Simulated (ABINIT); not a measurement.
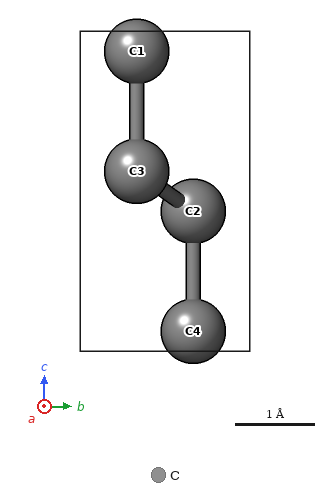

The input geometry (ball-and-stick view of the cell of the calculation, along the a axis; atoms are numbered from 1 in the order of the input). An atom can appear more than once, as a periodic image.

Effective mass calculation of C (part 1 of 2)

C (P6₃/mmc, 4 atoms in the cell), computed with Kohn-Sham DFT of a periodic cell, LDA-Teter, JTH PAW LDA v2.0, no spin polarisation (ABINIT 10.8.3).

The structure derives from an entry of the Crystallography Open Database. The geometry was changed: volume scaled by 0.96.

Output:
```
.Version 10.8.3 of ABINIT
 DATASET    1 : space group P6_3/m m c (#194); Bravais hP (primitive hexag.)
================================================================================
 Values of the parameters that define the memory need for DATASET  1.
     intxc =       0    ionmov =       0      iscf =      17    lmnmax =       8
     lnmax =       4     mgfft =      32  mpssoang =       2    mqgrid =    3001
     natom =       4  nloc_mem =       2    nspden =       1   nspinor =       1
    nsppol =       1      nsym =      24    n1xccc =       1    ntypat =       1
    occopt =       1   xclevel =       1
       mpw =         592          nfft =       12800          nkpt =          30
 PAW method is used; the additional fine FFT grid is defined by:
   mgfftf=        45    nfftf =     40500
================================================================================
================================================================================

 DATASET    2 : space group P6_3/m m c (#194); Bravais hP (primitive hexag.)
================================================================================
 Values of the parameters that define the memory need for DATASET  2.
     intxc =       0    ionmov =       0      iscf =      -2    lmnmax =       8
     lnmax =       4     mgfft =      32  mpssoang =       2    mqgrid =    3001
     natom =       4  nloc_mem =       2    nspden =       1   nspinor =       1
    nsppol =       1      nsym =      24    n1xccc =       1    ntypat =       1
    occopt =       1   xclevel =       1
       mpw =         573          nfft =       12800          nkpt =           2
 PAW method is used; the additional fine FFT grid is defined by:
   mgfftf=        45    nfftf =     40500
================================================================================
================================================================================

 DATASET    3 : space group P6_3/m m c (#194); Bravais hP (primitive hexag.)
================================================================================
 Values of the parameters that define the memory need for DATASET  3 (RF).
     intxc =       0      iscf =      -3    lmnmax =       8     lnmax =       4
     mgfft =      32  mpssoang =       2    mqgrid =    3001     natom =       4
  nloc_mem =       2    nspden =       1   nspinor =       1    nsppol =       1
      nsym =      24    n1xccc =       1    ntypat =       1    occopt =       1
   xclevel =       1
      nfft =       12800          nkpt =           2
================================================================================
================================================================================

--------------------------------------------------------------------------------
------------- Echo of variables that govern the present computation ------------
--------------------------------------------------------------------------------
 -outvars: echo values of preprocessed input variables --------
            acell      4.7016639030E+00  4.7016639030E+00  7.6778371002E+00 Bohr
              amu      1.20110000E+01
          chkprim           0
      chksymtnons           0
           diemac      6.00000000E+00
             ecut      1.90000000E+01 Hartree
           getden1          0
           getden2          1
           getden3          1
           getwfk1          0
           getwfk2          0
           getwfk3          2
             iscf1         17
             iscf2         -2
             iscf3         -3
           jdtset        1    2    3
           kptopt1          1
           kptopt2          0
           kptopt3          0
         kptrlatt        8    0    0      0    8    0      0    0    5
          kptrlen1     3.76133112E+01
          kptrlen2     3.00000000E+01
          kptrlen3     3.00000000E+01
            natom           4
            nband1          8
            nband2         14
            nband3         14
           nbdbuf1          0
           nbdbuf2          2
           nbdbuf3          2
           ndtset           3
            ngfft          20      20      32
          ngfftdg          30      30      45
             nkpt1         30
             nkpt2          2
             nkpt3          2
             nqpt1          0
             nqpt2          0
             nqpt3          1
            nstep1         80
            nstep2        200
            nstep3        200
             nsym          24
           ntypat           1
        optdriver1          0
        optdriver2          0
        optdriver3          1
        pawecutdg      3.80000000E+01 Hartree
           prtden1          1
           prtden2          1
           prtden3          0
        prtebands           0
           prteig           0
            prtwf1          0
            prtwf2          1
            prtwf3          0
           rfelfd1          0
           rfelfd2          0
           rfelfd3          2
            rprim      1.0000000000E+00  0.0000000000E+00  0.0000000000E+00
                      -5.0000000000E-01  8.6602540380E-01  0.0000000000E+00
                       0.0000000000E+00  0.0000000000E+00  1.0000000000E+00
           shiftk1     0.00000000E+00  0.00000000E+00  0.00000000E+00
           shiftk2     5.00000000E-01  5.00000000E-01  5.00000000E-01
           shiftk3     5.00000000E-01  5.00000000E-01  5.00000000E-01
          spgroup         194
           tolsym      1.00000000E-06
           tolvrs1     1.00000000E-11
           tolvrs2     0.00000000E+00
           tolvrs3     0.00000000E+00
           tolwfr1     0.00000000E+00
           tolwfr2     1.00000000E-20
           tolwfr3     1.00000000E-20
            typat      1  1  1  1
           useylm           1
           xangst      1.2440066946E+00  7.1822759999E-01  3.8090028935E+00
                      -4.6037495836E-17  1.4364552000E+00  1.7775346836E+00
                       1.2440066946E+00  7.1822759999E-01  2.2854017361E+00
                      -4.6037495836E-17  1.4364552000E+00  2.5393352623E-01
            xcart      2.3508319515E+00  1.3572534600E+00  7.1979722814E+00
                      -8.6998258652E-17  2.7145069201E+00  3.3590537313E+00
                       2.3508319515E+00  1.3572534600E+00  4.3187833689E+00
                      -8.6998258652E-17  2.7145069201E+00  4.7986481876E-01
             xred      6.6666666667E-01  3.3333333333E-01  9.3750000000E-01
                       3.3333333333E-01  6.6666666667E-01  4.3750000000E-01
                       6.6666666667E-01  3.3333333333E-01  5.6250000000E-01
                       3.3333333333E-01  6.6666666667E-01  6.2500000000E-02
            znucl        6.00000

================================================================================

 chkinp: Checking input parameters for consistency, jdtset=   1.

 chkinp: Checking input parameters for consistency, jdtset=   2.

 chkinp: Checking input parameters for consistency, jdtset=   3.

================================================================================
== DATASET  1 ==================================================================

--- !DatasetInfo
iteration_state: {dtset: 1, }
dimensions: {natom: 4, nkpt: 30, mband: 8, nsppol: 1, nspinor: 1, nspden: 1, mpw: 592, }
cutoff_energies: {ecut:  19.0, pawecutdg:  38.0, }
electrons: {nelect:   1.60000000E+01, charge:   0.00000000E+00, occopt:   1.00000000E+00, tsmear:   1.00000000E-02, }
meta: {optdriver: 0, ionmov: 0, optcell: 0, iscf: 17, paral_kgb: 0, }
...

 Exchange-correlation functional for the present dataset will be:
  LDA: new Teter (4/93) with spin-polarized option - ixc=1
  S. Goedecker, M. Teter, J. Huetter, PRB 54, 1703 (1996)

 Real(R)+Recip(G) space primitive vectors, cartesian coordinates (Bohr,Bohr^-1):
 R(1)=  4.7016639  0.0000000  0.0000000  G(1)=  0.2126907  0.1227970  0.0000000
 R(2)= -2.3508320  4.0717604  0.0000000  G(2)=  0.0000000  0.2455940  0.0000000
 R(3)=  0.0000000  0.0000000  7.6778371  G(3)=  0.0000000  0.0000000  0.1302450
 Unit cell volume ucvol=  1.4698489E+02 bohr^3
 Angles (23,13,12)=  9.00000000E+01  9.00000000E+01  1.20000000E+02 degrees

 Coarse grid specifications (used for wave-functions):

 getcut: wavevector=  0.0000  0.0000  0.0000  ngfft=  20  20  32
         ecut(hartree)=     19.000   => boxcut(ratio)=   2.12407

 Fine grid specifications (used for densities):

 getcut: wavevector=  0.0000  0.0000  0.0000  ngfft=  30  30  45
         ecut(hartree)=     38.000   => boxcut(ratio)=   2.06518

--- Pseudopotential description ------------------------------------------------
- pspini: atom type   1  psp file is ./C.LDA_PW-JTH.xml
 Pseudopotential format is: paw10
 basis_size (lnmax)=  4 (lmn_size=  8), orbitals=   0   0   1   1
 Spheres core radius: rc_sph= 1.50736703
 Shapefunction is SIN type: shapef(r)=[sin(pi*r/rshp)/(pi*r/rshp)]**2
 Radius for shape functions =  1.30052589
 Compensation charge density is not taken into account in XC energy/potential

   2.81728342E+02                                ecore*ucvol(ha*bohr**3)
--------------------------------------------------------------------------------

================================================================================

--- !BeginCycle
iteration_state: {dtset: 1, }
solver: {iscf: 17, nstep: 80, nline: 4, wfoptalg: 10, }
tolerances: {tolvrs: 1.00E-11, }
...

     iter   Etot(hartree)      deltaE(h)  residm     nres2
 ETOT  1  -23.089551258930    -2.309E+01 9.362E-02 2.058E+01
 ETOT  2  -23.048505190654     4.105E-02 1.223E-05 1.555E+00
 ETOT  3  -23.044665311779     3.840E-03 9.415E-06 2.737E-02
 ETOT  4  -23.044671794794    -6.483E-06 3.648E-08 2.824E-04
 ETOT  5  -23.044671733302     6.149E-08 3.145E-09 2.822E-05
 ETOT  6  -23.044671664227     6.907E-08 2.194E-10 4.795E-08
 ETOT  7  -23.044671664333    -1.061E-10 8.652E-13 3.042E-10
 ETOT  8  -23.044671664346    -1.285E-11 6.058E-15 3.921E-11
 ETOT  9  -23.044671664355    -8.665E-12 1.283E-15 5.023E-13

 At SCF step    9       nres2   =  5.02E-13 < tolvrs=  1.00E-11 =>converged.

 Cartesian components of stress tensor (hartree/bohr^3)
  sigma(1 1)=  9.39985209E-05  sigma(3 2)=  0.00000000E+00
  sigma(2 2)=  9.39985204E-05  sigma(3 1)=  0.00000000E+00
  sigma(3 3)= -8.57694021E-04  sigma(2 1)=  0.00000000E+00

--- !ResultsGS
iteration_state: {dtset: 1, }
comment   : Summary of ground state results
lattice_vectors:
- [  4.7016639,   0.0000000,   0.0000000, ]
- [ -2.3508320,   4.0717604,   0.0000000, ]
- [  0.0000000,   0.0000000,   7.6778371, ]
lattice_lengths: [   4.70166,    4.70166,    7.67784, ]
lattice_angles: [ 90.000,  90.000, 120.000, ] # degrees, (23, 13, 12)
lattice_volume:   1.4698489E+02
convergence: {deltae: -8.665E-12, res2:  5.023E-13, residm:  1.283E-15, diffor: null, }
etotal    :  -2.30446717E+01
entropy   :   0.00000000E+00
fermie    :   4.00210673E-01
cartesian_stress_tensor: # hartree/bohr^3
- [  9.39985209E-05,   0.00000000E+00,   0.00000000E+00, ]
- [  0.00000000E+00,   9.39985204E-05,   0.00000000E+00, ]
- [  0.00000000E+00,   0.00000000E+00,  -8.57694021E-04, ]
pressure_GPa:   6.5677E+00
xred      :
- [  6.6667E-01,   3.3333E-01,   9.3750E-01,  C]
- [  3.3333E-01,   6.6667E-01,   4.3750E-01,  C]
- [  6.6667E-01,   3.3333E-01,   5.6250E-01,  C]
- [  3.3333E-01,   6.6667E-01,   6.2500E-02,  C]
cartesian_forces: # hartree/bohr
- [  5.72700490E-29,  -3.63713661E-28,  -8.35092314E-04, ]
- [ -1.71810147E-28,   1.65324391E-28,  -8.35092314E-04, ]
- [ -5.72700490E-29,  -3.30648782E-29,   8.35092314E-04, ]
- [  1.71810147E-28,   2.31454148E-28,   8.35092314E-04, ]
force_length_stats: {min:   8.35092314E-04, max:   8.35092314E-04, mean:   8.35092314E-04, }
...

 Integrated electronic density in atomic spheres:
 ------------------------------------------------
 Atom  Sphere_radius  Integrated_density
    1        1.50737          2.71351704
    2        1.50737          2.71457909
    3        1.50737          2.71457909
    4        1.50737          2.71351704

================================================================================

 ----iterations are completed or convergence reached----

 Mean square residual over all n,k,spin=   39.982E-17; max=  12.827E-16
 reduced coordinates (array xred) for    4 atoms
       0.666666666667      0.333333333333      0.937500000000
       0.333333333333      0.666666666667      0.437500000000
       0.666666666667      0.333333333333      0.562500000000
       0.333333333333      0.666666666667      0.062500000000
 rms dE/dt=  3.7018E-03; max dE/dt=  6.4117E-03; dE/dt below (all hartree)
    1      -0.000000000000      0.000000000000      0.006411702754
    2       0.000000000000     -0.000000000000      0.006411702754
    3       0.000000000000      0.000000000000     -0.006411702754
    4      -0.000000000000     -0.000000000000     -0.006411702754

 cartesian coordinates (angstrom) at end:
    1      1.24400669455000     0.71822759998504     3.80900289346875
    2     -0.00000000000000     1.43645519997009     1.77753468361875
    3      1.24400669455000     0.71822759998504     2.28540173608125
    4     -0.00000000000000     1.43645519997009     0.25393352623125

 cartesian forces (hartree/bohr) at end:
    1      0.00000000000000    -0.00000000000000    -0.00083509231439
    2     -0.00000000000000     0.00000000000000    -0.00083509231439
    3     -0.00000000000000    -0.00000000000000     0.00083509231439
    4      0.00000000000000     0.00000000000000     0.00083509231439
 frms,max,avg= 4.8214077E-04 8.3509231E-04   0.000E+00  0.000E+00  0.000E+00 h/b

 cartesian forces (eV/Angstrom) at end:
    1      0.00000000000000    -0.00000000000000    -0.04294217336865
    2     -0.00000000000000     0.00000000000000    -0.04294217336865
    3     -0.00000000000000    -0.00000000000000     0.04294217336865
    4      0.00000000000000     0.00000000000000     0.04294217336865
 frms,max,avg= 2.4792675E-02 4.2942173E-02   0.000E+00  0.000E+00  0.000E+00 e/A
 length scales=  4.701663902991  4.701663902991  7.677837100209 bohr
              =  2.488013389100  2.488013389100  4.062936419700 angstroms
 Fermi (or HOMO) energy (hartree) =   0.40021   Average Vxc (hartree)=  -0.50801
 Eigenvalues (hartree) for nkpt=  30  k points:
 kpt#   1, nband=  8, wtk=  0.00313, kpt=  0.0000  0.0000  0.0000 (reduced coord)
  -0.41573   -0.18999   -0.12015    0.27524    0.27524    0.38247    0.40021    0.40021
 prteigrs : prtvol=0 or 1, do not print more k-points.

--- !EnergyTerms
iteration_state     : {dtset: 1, }
comment             : Components of total free energy in Hartree
kinetic             :  1.40228091165433E+01
hartree             :  1.92212962404392E+00
xc                  : -8.64449047369977E+00
Ewald energy        : -2.58866102463071E+01
psp_core            :  1.91671637474650E+00
local_psp           : -9.25441291771911E+00
PAW spherical_terms :  2.87918706822933E+00
total_energy        : -2.30446714541629E+01
total_energy_eV     : -6.27077455850961E+02
...

--- !EnergyTermsDC
iteration_state     : {dtset: 1, }
comment             : '"Double-counting" decomposition of free energy'
band_energy         :  8.40711065289067E-01
Ewald energy        : -2.58866102463071E+01
psp_core            :  1.91671637474650E+00
xc_dc               : -1.45715655451923E+00
PAW spherical_terms :  1.54166769643603E+00
total_energy_dc     : -2.30446716643547E+01
total_energy_dc_eV  : -6.27077461570570E+02
...

--- !EnergyTermsWithPAWCore
iteration_state     : {dtset: 1, }
comment             : 'Components of total free energy, including PAW core contributions'
Total energy        : -1.51251366212935E+02
Total energy DC     : -1.51251366423127E+02
Total energy (eV)   : -4.11575934625250E+03
Total energy DC (eV): -4.11575935197211E+03
...

 Cartesian components of stress tensor (hartree/bohr^3)
  sigma(1 1)=  9.39985209E-05  sigma(3 2)=  0.00000000E+00
  sigma(2 2)=  9.39985204E-05  sigma(3 1)=  0.00000000E+00
  sigma(3 3)= -8.57694021E-04  sigma(2 1)=  0.00000000E+00

-Cartesian components of stress tensor (GPa)         [Pressure=  6.5677E+00 GPa]
- sigma(1 1)=  2.76553196E+00  sigma(3 2)=  0.00000000E+00
- sigma(2 2)=  2.76553195E+00  sigma(3 1)=  0.00000000E+00
- sigma(3 3)= -2.52342293E+01  sigma(2 1)=  0.00000000E+00

================================================================================
== DATASET  2 ==================================================================

--- !DatasetInfo
iteration_state: {dtset: 2, }
dimensions: {natom: 4, nkpt: 2, mband: 14, nsppol: 1, nspinor: 1, nspden: 1, mpw: 573, }
cutoff_energies: {ecut:  19.0, pawecutdg:  38.0, }
electrons: {nelect:   1.60000000E+01, charge:   0.00000000E+00, occopt:   1.00000000E+00, tsmear:   1.00000000E-02, }
meta: {optdriver: 0, ionmov: 0, optcell: 0, iscf: -2, paral_kgb: 0, }
...

 mkfilename : getden/=0, take file _DEN from output of DATASET   1.

 Exchange-correlation functional for the present dataset will be:
  LDA: new Teter (4/93) with spin-polarized option - ixc=1
  S. Goedecker, M. Teter, J. Huetter, PRB 54, 1703 (1996)

 Real(R)+Recip(G) space primitive vectors, cartesian coordinates (Bohr,Bohr^-1):
 R(1)=  4.7016639  0.0000000  0.0000000  G(1)=  0.2126907  0.1227970  0.0000000
 R(2)= -2.3508320  4.0717604  0.0000000  G(2)=  0.0000000  0.2455940  0.0000000
 R(3)=  0.0000000  0.0000000  7.6778371  G(3)=  0.0000000  0.0000000  0.1302450
 Unit cell volume ucvol=  1.4698489E+02 bohr^3
 Angles (23,13,12)=  9.00000000E+01  9.00000000E+01  1.20000000E+02 degrees
```

Hardware: one thread of Arm Neoverse V1. The command was `abinit run.abi > log 2>&1`.
